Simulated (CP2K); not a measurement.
# B3LYP/6-31G(d) (spherical functions) run of C3H3NO (oxazole)

What is the energy change on altering one bond length of C3H3NO (oxazole) at B3LYP/6-31G* (spherical functions)? 

The calculation is run with CP2K 2026.2.

2 further runs of the same task are left out: 2 set aside as unsound or not needed.

**Experimental background.**

From NIST CCCBDB, for the gas: dipole moment 1.5 D.

How close the calculation comes is told below.

### Step 1. The structure to begin with

C3H3NO has 8 atoms, charge 0, and is taken as a singlet. As SMILES, `c1cocn1`. The shape is that of a PBE0-D4/def2-TZVP optimisation.

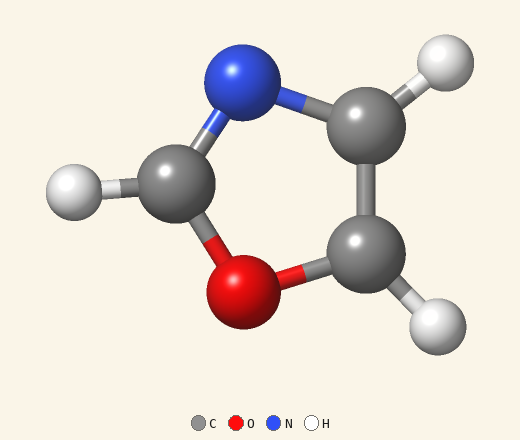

Viewed from a chosen angle; carbon grey, oxygen red, nitrogen blue, hydrogen white.

### Step 2. A single-point energy at B3LYP/6-31G(d) (spherical functions)

Input file run.inp:

```
&GLOBAL
  PROJECT run
  RUN_TYPE ENERGY
  PRINT_LEVEL MEDIUM
&END
&FORCE_EVAL
  METHOD QUICKSTEP
  &DFT
    BASIS_SET_FILE_NAME ./6_31gs.basis
    POTENTIAL_FILE_NAME POTENTIAL
    &QS
      METHOD GAPW
      EPS_DEFAULT 1.0E-10
    &END
    &MGRID
      CUTOFF 280
      REL_CUTOFF 50
      NGRIDS 4
    &END
    &POISSON
      PERIODIC NONE
      POISSON_SOLVER MULTIPOLE
    &END
    &SCF
      SCF_GUESS ATOMIC
      EPS_SCF 1.0E-06
      MAX_SCF 40
      &OT
        MINIMIZER CG
        PRECONDITIONER FULL_ALL
      &END
      &OUTER_SCF
        EPS_SCF 1.0E-06
        MAX_SCF 5
      &END
    &END
    &XC
      &XC_FUNCTIONAL
        &HYB_GGA_XC_B3LYP
        &END
      &END
      &HF
        FRACTION 0.2
        &SCREENING
          EPS_SCHWARZ 1.0E-10
        &END
        &MEMORY
          MAX_MEMORY 1050
        &END
      &END
    &END
    &PRINT
      &MOMENTS
        PERIODIC F
        REFERENCE COM
        MAX_MOMENT 1
      &END
      &MO_CUBES
        NLUMO 3
        NHOMO -1
        WRITE_CUBE F
      &END
      &LOWDIN ON
      &END
      &HIRSHFELD OFF
      &END
    &END
  &END
  &SUBSYS
    &CELL
      ABC 10.4 10.7 8.5
      PERIODIC NONE
    &END
    &COORD
      SCALED T
      C    0.46039904   0.57920093   0.53718235
      C    0.56283173   0.51066822   0.49230000
      O    0.51862019   0.39970561   0.43657059
      C    0.39017788   0.40778972   0.45120588
      N    0.34961058   0.51128505   0.50979412
      H    0.45805288   0.67184579   0.58690000
      H    0.66530288   0.52458411   0.49150000
      H    0.33469712   0.32815421   0.41310000
    &END
    &KIND C
      BASIS_SET 6-31Gs
      POTENTIAL ALL
      LEBEDEV_GRID 194
      RADIAL_GRID 100
    &END
    &KIND O
      BASIS_SET 6-31Gs
      POTENTIAL ALL
      LEBEDEV_GRID 194
      RADIAL_GRID 100
    &END
    &KIND N
      BASIS_SET 6-31Gs
      POTENTIAL ALL
      LEBEDEV_GRID 194
      RADIAL_GRID 100
    &END
    &KIND H
      BASIS_SET 6-31Gs
      POTENTIAL ALL
      LEBEDEV_GRID 194
      RADIAL_GRID 100
    &END
  &END
&END
```

Command:

```
OMP_NUM_THREADS=1 cp2k.psmp run.inp > run.out
```

Output:

```text
CP2K| version string:                                       CP2K version 2026.2
[...]
 GLOBAL| Method name                                                        CP2K
[...]
 GLOBAL| Run type                                                         ENERGY
[...]
 DFT| Spin restricted Kohn-Sham (RKS) calculation                            RKS
 DFT| Multiplicity                                                             1
[...]
 DFT| Charge                                                                   0
[...]
 FUNCTIONAL| HYB_GGA_XC_B3LYP:
[...]
 QS| Method:                                                                GAPW
[...]
 QS| Density cutoff [a.u.]:                                                140.0
[...]
 QS| Relative density cutoff [a.u.]:                                        25.0
[...]
                             - Atoms:                                          8
[...]
                             - Spherical basis functions:                     76
[...]
 Number of electrons:                                                         36
[...]
     1 OT CG       0.15E+00    3.9     0.18007614      -240.7451730102 -2.41E+02
[...]
    21 OT CG       0.20E+00    1.2     0.00000080      -246.0636908681 -3.02E-10
  *** SCF run converged in    21 steps ***
[...]
  Overlap energy of the core charge distribution:               0.00000867163792
  Self energy of the core charge distribution:               -212.27935870481494
  Core Hamiltonian energy:                                    -34.06879818822192
  Hartree energy:                                              74.39851617915797
  Exchange-correlation energy:                                -10.53998987784961
  Hartree-Fock Exchange energy:                                -6.29368439197810
[...]
                     Mulliken Population Analysis
 #  Atom  Element  Kind  Atomic population                           Net charge
       1     C        1          6.053948                             -0.053948
       2     C        1          5.939326                              0.060674
       3     O        2          8.366702                             -0.366702
       4     C        1          5.780752                              0.219248
       5     N        3          7.352138                             -0.352138
       6     H        4          0.847823                              0.152177
       7     H        4          0.832104                              0.167896
       8     H        4          0.827207                              0.172793
 # Total charge                             36.000000                 -0.000000
[...]
  Dipole moment [Debye]
    X=  0.1534948E+01 Y= -0.1965714E+00 Z= -0.1865018E+00  Total=      1.5586819
[...]
 WARNING : did not converge in ot_eigensolver
 number of iterations          299  exceeded maximum
 current gradient / target gradient   1.4292093074796459E-005  /    1.0000000000000001E-005
[...]
 HOMO - LUMO gap [eV] :    6.951933
 ENERGY| Total FORCE_EVAL ( QS ) energy [hartree]           -246.063690868093062
[...]
```

It took 47 s on 1 thread of Arm Neoverse V1, shared host; peak memory 0.56 GiB.

### Step 3. The distorted shape

Input file molecule.xyz:

```xyz
8

C     -0.042380     0.136573     0.057526
C      1.022920    -0.596727    -0.323974
O      0.563120    -1.784027    -0.797674
C     -0.772680    -1.697527    -0.673274
N     -1.194580    -0.590127    -0.175274
H     -0.086300     1.920900     0.818200
H      2.088620    -0.447827    -0.330774
H     -1.349680    -2.549627    -0.997174
```

Input file run.inp:

```
&GLOBAL
  PROJECT_NAME run
  RUN_TYPE ENERGY
  PRINT_LEVEL MEDIUM
&END GLOBAL
&FORCE_EVAL
  METHOD Quickstep
  &DFT
    BASIS_SET_FILE_NAME ./6_31gs.basis
    POTENTIAL_FILE_NAME POTENTIAL
    &QS
      METHOD GAPW
      EPS_DEFAULT 1.0E-10
    &END QS
    &MGRID
      CUTOFF 280
      REL_CUTOFF 50
      NGRIDS 4
    &END MGRID
    &POISSON
      PERIODIC NONE
      POISSON_SOLVER MULTIPOLE
    &END POISSON
    &SCF
      SCF_GUESS ATOMIC
      EPS_SCF 1.0E-06
      MAX_SCF 40
      &OT
        MINIMIZER DIIS
        PRECONDITIONER FULL_ALL
      &END OT
      &OUTER_SCF
        EPS_SCF 1.0E-06
        MAX_SCF 10
      &END OUTER_SCF
    &END SCF
    &XC
      &XC_FUNCTIONAL
        &HYB_GGA_XC_B3LYP
        &END HYB_GGA_XC_B3LYP
      &END XC_FUNCTIONAL
      &HF
        FRACTION 0.2
        &SCREENING
          EPS_SCHWARZ 1.0E-10
        &END SCREENING
        &MEMORY
          MAX_MEMORY 1050
        &END MEMORY
      &END HF
    &END XC
    &PRINT
      &MOMENTS
        PERIODIC F
        REFERENCE COM
        MAX_MOMENT 1
      &END MOMENTS
      &MO_CUBES
        NLUMO 1
        NHOMO -1
        WRITE_CUBE F
      &END MO_CUBES
      &LOWDIN ON
      &END LOWDIN
      &HIRSHFELD OFF
      &END HIRSHFELD
    &END PRINT
  &END DFT
  &SUBSYS
    &CELL
      ABC 10.4 11.5 8.8
      PERIODIC NONE
    &END CELL
    &TOPOLOGY
      COORD_FILE_NAME molecule.xyz
      COORD_FILE_FORMAT XYZ
      &CENTER_COORDINATES
      &END CENTER_COORDINATES
    &END TOPOLOGY
    &KIND C
      BASIS_SET 6-31Gs
      POTENTIAL ALL
      LEBEDEV_GRID 194
      RADIAL_GRID 100
    &END KIND
    &KIND O
      BASIS_SET 6-31Gs
      POTENTIAL ALL
      LEBEDEV_GRID 194
      RADIAL_GRID 100
    &END KIND
    &KIND N
      BASIS_SET 6-31Gs
      POTENTIAL ALL
      LEBEDEV_GRID 194
      RADIAL_GRID 100
    &END KIND
    &KIND H
      BASIS_SET 6-31Gs
      POTENTIAL ALL
      LEBEDEV_GRID 194
      RADIAL_GRID 100
    &END KIND
  &END SUBSYS
&END FORCE_EVAL
```

Command:

```
OMP_NUM_THREADS=1 cp2k.psmp run.inp > run.out
```

Output:

```text
CP2K| version string:                                       CP2K version 2026.2
[...]
 GLOBAL| Method name                                                        CP2K
[...]
 GLOBAL| Run type                                                         ENERGY
[...]
 DFT| Spin restricted Kohn-Sham (RKS) calculation                            RKS
 DFT| Multiplicity                                                             1
[...]
 DFT| Charge                                                                   0
[...]
 FUNCTIONAL| HYB_GGA_XC_B3LYP:
[...]
 QS| Method:                                                                GAPW
[...]
 QS| Density cutoff [a.u.]:                                                140.0
[...]
 QS| Relative density cutoff [a.u.]:                                        25.0
[...]
                             - Atoms:                                          8
[...]
                             - Spherical basis functions:                     76
[...]
 Number of electrons:                                                         36
[...]
     1 OT DIIS     0.15E+00    4.0     0.20150286      -239.5144949112 -2.40E+02
[...]
    32 OT DIIS     0.15E+00    1.3     0.00000090      -245.9273339256 -1.41E-09
  *** SCF run converged in    32 steps ***
[...]
  Overlap energy of the core charge distribution:               0.00000747341616
  Self energy of the core charge distribution:               -212.27935870481494
  Core Hamiltonian energy:                                    -34.45330878469083
  Hartree energy:                                              74.77080523331904
  Exchange-correlation energy:                                -10.40162510776452
  Hartree-Fock Exchange energy:                                -6.24923556603454
[...]
                     Mulliken Population Analysis
 #  Atom  Element  Kind  Atomic population                           Net charge
       1     C        1          5.937678                              0.062322
       2     C        1          5.962187                              0.037813
       3     O        2          8.359062                             -0.359062
       4     C        1          5.772383                              0.227617
       5     N        3          7.348783                             -0.348783
       6     H        4          0.976040                              0.023960
       7     H        4          0.824929                              0.175071
       8     H        4          0.818938                              0.181062
 # Total charge                             36.000000                  0.000000
[...]
  Dipole moment [Debye]
    X=  0.1413571E+01 Y= -0.8233844E+00 Z= -0.4479299E+00  Total=      1.6961087
[...]
 HOMO - LUMO gap [eV] :    4.769627
 ENERGY| Total FORCE_EVAL ( QS ) energy [hartree]           -245.927333925570423
[...]
```

Wall time 47 s (1 thread of Arm Neoverse V1, shared host); peak memory 0.6 GiB.

### Step 4. What came out

Level: B3LYP/6-31G* (spherical functions).

| quantity | value |
| --- | --- |
| first shape: total energy | -246.06369 Eh |
| first shape: dipole moment | 1.56 D |
| first shape: HOMO energy | -6.85 eV |
| first shape: LUMO energy | 0.10 eV |
| first shape: HOMO–LUMO gap | 6.95 eV |
| distorted shape: total energy | -245.92733 Eh |
| distorted shape: dipole moment | 1.70 D |
| distorted shape: HOMO energy | -7.07 eV |
| distorted shape: LUMO energy | -2.30 eV |
| distorted shape: HOMO–LUMO gap | 4.77 eV |
| energy change with the C1–H6 bond stretched from 1.078 to 1.940 Å | 3.710 eV |

What this shows: With the C1–H6 bond stretched from 1.078 to 1.940 Å the energy rises by 3.71 eV (86 kcal/mol). The first shape isn't relaxed at this level, so the change isn't measured from a minimum. A restricted reference can't describe the breaking bond well at this length. The measured dipole moment is 1.50 D (NIST CCCBDB); the computed value is 0.06 D (4 %) too high.
